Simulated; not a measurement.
# LaIrSi₃: Eliashberg function

LaIrSi₃, tetragonal, space group I4mm (No. 107); a = 4.255 Å and c = 9.812 Å. Computed with PBEsol: phonons by linear response on 4 × 4 × 4 wavevectors and couplings interpolated to a 20 × 20 × 20 mesh, at the computed lattice constants.

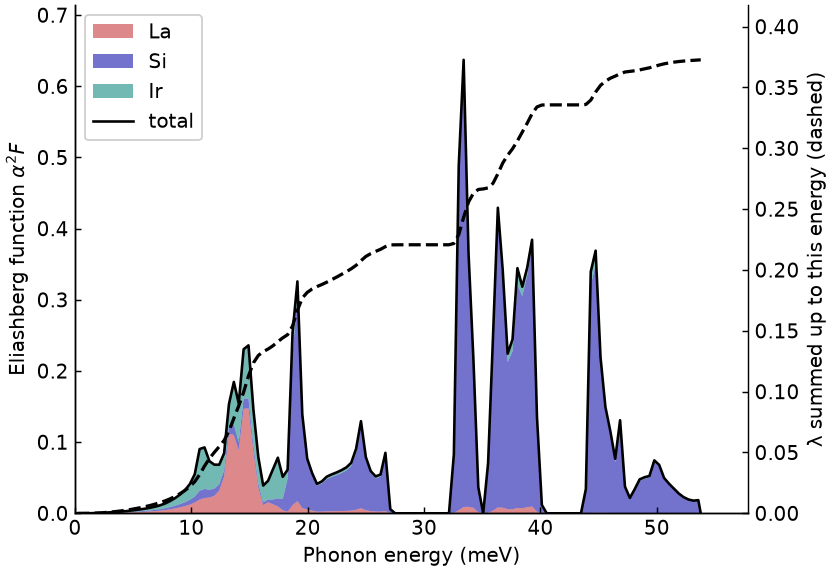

α²F counts the phonons at each energy, weighted by how strongly they scatter electrons at the Fermi level; λ is twice the integral of α²F(ω)/ω. The dashed line ends at λ = 0.37. Half of it comes from phonons under 20.8 meV, although α²F peaks at 33.4 meV: each phonon counts with one over its energy. Si accounts for 61 % of λ. The logarithmic mean of the phonon energies, weighted by the coupling, is 21.8 meV. With μ* = 0.1 for the Coulomb repulsion the Allen–Dynes formula turns these numbers into a superconducting transition near 0.7 K, an estimate that depends strongly on λ and μ*. The density of states at the Fermi level is 0.81 per eV, spin and cell. Halving the mesh of the coupling within this run changes λ by 10 %, so it is settled no better than that.

Spin–orbit coupling is left out; with Ir in the crystal it can change these values noticeably.

Cost of the run (DFPT phonons and electron-phonon coupling, PBEsol, LaSi3Ir, 5 atoms, k-mesh 12×12×12, cutoff 420 eV, q-mesh 4×4×4, dense mesh 20×20×20): 4.3 min of wall time on 1 × NVIDIA GB200 with 16 threads of Arm Neoverse V2, shared host.
